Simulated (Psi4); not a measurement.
# C2H5Br (bromoethane): M06-L/6-31G(d) (spherical functions)

Aim: the vertical ionisation energy of C2H5Br (bromoethane) at M06-L/6-31G* (spherical functions), from 2 runs. The job is set up through a Python script.

Program for the calculation: Psi4 1.11.

4 further runs of the same task are left out: 4 that didn't finish.

**Experimental background.**

NIST CCCBDB quotes, for the gas: dipole moment 2.03 D.

The runs below are set against these values where they give the same quantity.

## 1. The system as given

C2H5Br has 8 atoms, charge 0, and is taken as a singlet. As SMILES, `CCBr`. The shape is that of a PBE0-D4/def2-TZVP optimisation.

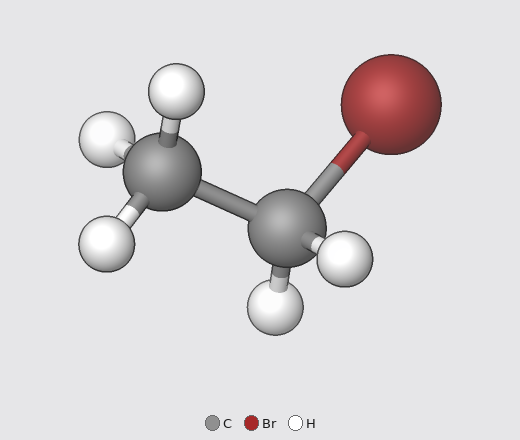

The structure, seen from a chosen angle (carbon grey, bromine red, hydrogen white).

## 2. Energy and forces at M06-L/6-31G(d) (spherical functions)

Input file job.py:

```python
import psi4

psi4.set_memory(1600000000)
psi4.set_num_threads(1)
psi4.core.set_output_file('psi4.out', False)

molecule = psi4.geometry("""
C     -0.81088148     1.11512739    -0.62134195
C      0.45920345    -1.20791294     0.42046406
Br     3.76905876    -0.42216482     1.83756968
H     -2.65733288     0.59790935    -1.39707452
H      0.30783639     1.96607106    -2.12915442
H     -1.10133239     2.53091020     0.84848703
H      0.81031456    -2.62728623    -1.02517642
H     -0.60263366    -2.06093531     1.96077983
units au
symmetry c1
""")

psi4.set_options({
    'puream': True,
    'e_convergence': 1e-09,
    'd_convergence': 1e-08,
    'scf_type': 'pk',
    'dft_radial_points': 99,
    'dft_spherical_points': 590,
})

E = psi4.gradient("m06-l/6-31G*")
print('gradient / Eh bohr^-1')
print(E.np.round(6))
```

On the command line:

```sh
$ python job.py
```

psi4.out:

```text
gradient() will perform analytic gradient computation.

   => Loading Basis Set <=

    Name: 6-31G*
    Role: ORBITAL
    Keyword: BASIS

         ---------------------------------------------------------
                                   SCF
                              RKS Reference
                        1 Threads,   1525 MiB Core
         ---------------------------------------------------------

  ==> Geometry <==

    Molecular point group: c1
    Full point group: C1

    Geometry (in Bohr), charge = 0, multiplicity = 1:

       Center              X                  Y                   Z               Mass
    ------------   -----------------  -----------------  -----------------  -----------------
         C           -3.496746654694     1.430252627746    -1.926037663454    12.000000000000
         C           -2.226661724694    -0.892787702254    -0.884231653454    12.000000000000
         BR           1.083193585306    -0.107039582254     0.532873966546    78.918337600000
         H           -5.343198054694     0.913034587746    -2.701770233454     1.007825032230
         H           -2.378028784694     2.281196297746    -3.433850133454     1.007825032230
         H           -3.787197564694     2.846035437746    -0.456208683454     1.007825032230
         H           -1.875550614694    -2.312160992254    -2.329872133454     1.007825032230
         H           -3.288498834694    -1.745810072254     0.656084116546     1.007825032230

  Running in c1 symmetry.

  Rotational constants: A =      1.01679  B =      0.12709  C =      0.11797 [cm^-1]
  Rotational constants: A =  30482.71567  B =   3810.19977  C =   3536.72254 [MHz]
  Nuclear repulsion =  164.590838577800611

  Charge       = 0
  Multiplicity = 1
  Electrons    = 52
  Nalpha       = 26
  Nbeta        = 26

  ==> Algorithm <==

  SCF Algorithm Type is PK.
  DIIS enabled.
  MOM disabled.
  Fractional occupation disabled.
  Guess Type is SAD.
  Energy threshold   = 1.00e-09
  Density threshold  = 1.00e-08
  Integral threshold = 1.00e-12

  ==> Primary Basis <==

  Basis Set: 6-31G*
    Blend: 6-31G*
    Number of shells: 34
    Number of basis functions: 70
    Number of Cartesian functions: 75
    Spherical Harmonics?: true
    Max angular momentum: 2

  ==> DFT Potential <==

   => LibXC <=

    Version 7.1.2

   => Composite Functional: M06-L <=

    M06-L Meta-GGA XC Functional

    Deriv               =              1
    GGA                 =           TRUE
    Meta                =           TRUE

    Exchange Hybrid     =          FALSE
    MP2 Hybrid          =          FALSE

   => Exchange Functionals <=

    1.0000   XC_MGGA_X_M06_L

   => Correlation Functionals <=

    1.0000   XC_MGGA_C_M06_L

   => LibXC Density Thresholds  <==

    XC_MGGA_C_M06_L:  1.00E-12
    XC_MGGA_X_M06_L:  1.00E-15

   => Molecular Quadrature <=

    Radial Scheme          =       TREUTLER
    Pruning Scheme         =           NONE
    Nuclear Scheme         =       TREUTLER

    Blocking Scheme        =         OCTREE
    BS radius alpha        =              1
    Pruning alpha          =              1
    Radial Points          =             99
    Spherical Points       =            590
    Total Points           =         439427
    Total Blocks           =           3130
    Max Points             =            256
    Max Functions          =             69
    Weights Tolerance      =       1.00E-15

  ==> Integral Setup <==

  Using in-core PK algorithm.
   Calculation information:
      Number of atoms:                   8
      Number of AO shells:              34
      Number of primitives:             93
      Number of atomic orbitals:        75
      Number of basis functions:        70

      Integral cutoff                 1.00e-12
      Number of threads:                 1

  Performing in-core PK
  Using 6177710 doubles for integral storage.
  We computed 165187 shell quartets total.
  Whereas there are 177310 unique shell quartets.

  ==> DiskJK: Disk-Based J/K Matrices <==

    J tasked:                  Yes
    K tasked:                   No
    wK tasked:                  No
    Memory [MiB]:              183
    Schwarz Cutoff:          1E-12

  Cached 50.0% of DFT collocation blocks in 0.826 [GiB].

  Minimum eigenvalue in the overlap matrix is 8.6478616430E-03.
  Reciprocal condition number of the overlap matrix is 1.7244151103E-03.
    Using symmetric orthogonalization.

  ==> Pre-Iterations <==

  SCF Guess: Superposition of Atomic Densities via on-the-fly atomic UHF (no occupation information).

   -------------------------
    Irrep   Nso     Nmo
   -------------------------
     A         70      70
   -------------------------
    Total      70      70
   -------------------------

  ==> Iterations <==

                        Total Energy        Delta E     RMS |[F,P]|

   @RKS iter SAD: -2651.09783090397286   -2.65110e+03   0.00000e+00
   @RKS iter   1: -2652.49822157699964   -1.40039e+00   2.24116e-02 DIIS/ADIIS
   @RKS iter   2: -2652.45230002931112    4.59215e-02   2.08760e-02 DIIS/ADIIS
   @RKS iter   3: -2652.93510262356767   -4.82803e-01   2.73003e-03 DIIS/ADIIS
   @RKS iter   4: -2652.95190291705467   -1.68003e-02   7.85848e-04 DIIS/ADIIS
   @RKS iter   5: -2652.95339407367692   -1.49116e-03   2.87244e-04 DIIS/ADIIS
   @RKS iter   6: -2652.95362584153463   -2.31768e-04   4.63855e-05 DIIS
   @RKS iter   7: -2652.95363032382738   -4.48229e-06   2.03407e-05 DIIS
   @RKS iter   8: -2652.95363139361871   -1.06979e-06   2.42556e-06 DIIS
   @RKS iter   9: -2652.95363140969312   -1.60744e-08   4.70243e-07 DIIS
   @RKS iter  10: -2652.95363141033977   -6.46651e-10   8.78618e-08 DIIS
   @RKS iter  11: -2652.95363141035796   -1.81899e-11   1.74233e-08 DIIS
   @RKS iter  12: -2652.95363141035705    9.09495e-13   2.25427e-09 DIIS
  Energy and wave function converged.

  ==> Post-Iterations <==

   Electrons on quadrature grid:
      Ntotal   =   51.9999977198 ; deviation = -2.280e-06

    Orbital Energies [Eh]
    ---------------------

    Doubly Occupied:

       1A   -482.094229     2A    -62.389699     3A    -56.099612
       4A    -56.095489     5A    -56.095473     6A    -10.109990
       7A    -10.063747     8A     -8.704225     9A     -6.478042
      10A     -6.463117    11A     -6.463027    12A     -2.527615
      13A     -2.524369    14A     -2.524284    15A     -2.512972
      16A     -2.512972    17A     -0.781249    18A     -0.691480
      19A     -0.582841    20A     -0.437738    21A     -0.411230
      22A     -0.374991    23A     -0.341043    24A     -0.324527
      25A     -0.246199    26A     -0.244634

    Virtual:

      27A     -0.011644    28A      0.096107    29A      0.122552
      30A      0.136655    31A      0.154816    32A      0.168061
      33A      0.189742    34A      0.282352    35A      0.355278
      36A      0.358964    37A      0.364895    38A      0.456284
      39A      0.486206    40A      0.537084    41A      0.555359
      42A      0.567135    43A      0.608015    44A      0.627362
      45A      0.689186    46A      0.785268    47A      0.812049
      48A      0.813555    49A      0.840613    50A      0.867880
      51A      0.909318    52A      0.925237    53A      0.929253
      54A      1.140653    55A      1.456029    56A      1.481369
      57A      1.524610    58A      1.888853    59A      1.903219
      60A      1.909123    61A      2.145586    62A      2.171468
      63A      2.256162    64A      2.271558    65A      2.606446
      66A      4.781323    67A      4.788592    68A      4.843247
      69A      4.846417    70A      5.016452

    Final Occupation by Irrep:
              A
    DOCC [    26 ]
    NA   [    26 ]
    NB   [    26 ]

  @RKS Final Energy: -2652.95363141035705

   => Energetics <=

    Nuclear Repulsion Energy =            164.5908385778006107
    One-Electron Energy =               -4015.0915578618141808
    Two-Electron Energy =                1301.5013002433797737
    DFT Exchange-Correlation Energy =    -103.9542123697234359
    Empirical Dispersion Energy =           0.0000000000000000
    VV10 Nonlocal Energy =                  0.0000000000000000
    Total Energy =                      -2652.9536314103570476

Computation Completed

Properties will be evaluated at   0.000000,   0.000000,   0.000000 [a0]

Properties computed using the SCF density matrix

 Multipole Moments:

 ------------------------------------------------------------------------------------
     Multipole            Electronic (a.u.)      Nuclear  (a.u.)        Total (a.u.)
 ------------------------------------------------------------------------------------

 L = 1.  Multiply by 2.5417464519 to convert [e a0] to [Debye]
 Dipole X            :         12.3604639          -13.1011486           -0.7406847
 Dipole Y            :         -1.5644053            1.4606994           -0.1037059
 Dipole Z            :          6.1458161           -6.4766441           -0.3308280
 Magnitude           :                                                    0.8178117

 ------------------------------------------------------------------------------------

	total time  =         15 seconds =       0.25 minutes

         ------------------------------------------------------------
                                   SCF GRAD
         ------------------------------------------------------------

  ==> Geometry <==

    Molecular point group: c1
    Full point group: C1

    Geometry (in Bohr), charge = 0, multiplicity = 1:

       Center              X                  Y                   Z               Mass
    ------------   -----------------  -----------------  -----------------  -----------------
         C           -3.496746654694     1.430252627746    -1.926037663454    12.000000000000
         C           -2.226661724694    -0.892787702254    -0.884231653454    12.000000000000
         BR           1.083193585306    -0.107039582254     0.532873966546    78.918337600000
         H           -5.343198054694     0.913034587746    -2.701770233454     1.007825032230
         H           -2.378028784694     2.281196297746    -3.433850133454     1.007825032230
         H           -3.787197564694     2.846035437746    -0.456208683454     1.007825032230
         H           -1.875550614694    -2.312160992254    -2.329872133454     1.007825032230
         H           -3.288498834694    -1.745810072254     0.656084116546     1.007825032230

  Nuclear repulsion =  164.590838577800611

  ==> Basis Set <==

  Basis Set: 6-31G*
    Blend: 6-31G*
    Number of shells: 34
    Number of basis functions: 70
    Number of Cartesian functions: 75
    Spherical Harmonics?: true
    Max angular momentum: 2

  ==> DirectJKGrad: Integral-Direct SCF Gradients <==

    Gradient:                    1
    J tasked:                  Yes
    K tasked:                   No
    wK tasked:                  No
    Integrals threads:           1
    Schwarz Cutoff:          1E-12

  ==> DFT Potential <==

   => LibXC <=

    Version 7.1.2

   => Composite Functional: M06-L <=

    M06-L Meta-GGA XC Functional

    Deriv               =              1
    GGA                 =           TRUE
    Meta                =           TRUE

    Exchange Hybrid     =          FALSE
    MP2 Hybrid          =          FALSE

   => Exchange Functionals <=

    1.0000   XC_MGGA_X_M06_L

   => Correlation Functionals <=

    1.0000   XC_MGGA_C_M06_L

   => LibXC Density Thresholds  <==

    XC_MGGA_C_M06_L:  1.00E-12
    XC_MGGA_X_M06_L:  1.00E-15

   => Molecular Quadrature <=

    Radial Scheme          =       TREUTLER
    Pruning Scheme         =           NONE
    Nuclear Scheme         =       TREUTLER

    Blocking Scheme        =         OCTREE
    BS radius alpha        =              1
    Pruning alpha          =              1
    Radial Points          =             99
    Spherical Points       =            590
    Total Points           =         439427
    Total Blocks           =           3130
    Max Points             =            256
    Max Functions          =             69
    Weights Tolerance      =       1.00E-15

  -Total Gradient:
     Atom            X                  Y                   Z
    ------   -----------------  -----------------  -----------------
       1       -0.000219680776     0.002845400584    -0.000658610902
       2        0.000464981899    -0.002339686034     0.000682601685
       3       -0.004976940401    -0.001302706668    -0.002109939619
       4        0.001872043763    -0.000167904111     0.000916989592
       5       -0.000942870288    -0.001413693633     0.001770636676
       6        0.000522722392    -0.002000611731    -0.001316049035
       7        0.000722601157     0.002494437521     0.001991598532
       8        0.002322459421     0.001850048746    -0.001381688128

	total time  =          3 seconds =       0.05 minutes
```

On the terminal:

```text
gradient / Eh bohr^-1
[[-0.00022   0.002845 -0.000659]
 [ 0.000465 -0.00234   0.000683]
 [-0.004977 -0.001303 -0.00211 ]
 [ 0.001872 -0.000168  0.000917]
 [-0.000943 -0.001414  0.001771]
 [ 0.000523 -0.002001 -0.001316]
 [ 0.000723  0.002494  0.001992]
 [ 0.002322  0.00185  -0.001382]]
```

It took 19 s on 1 thread of AMD EPYC 9R45 (Zen 5), shared host; peak memory 1.1 GiB.

(Continued in part 2 of 2.)
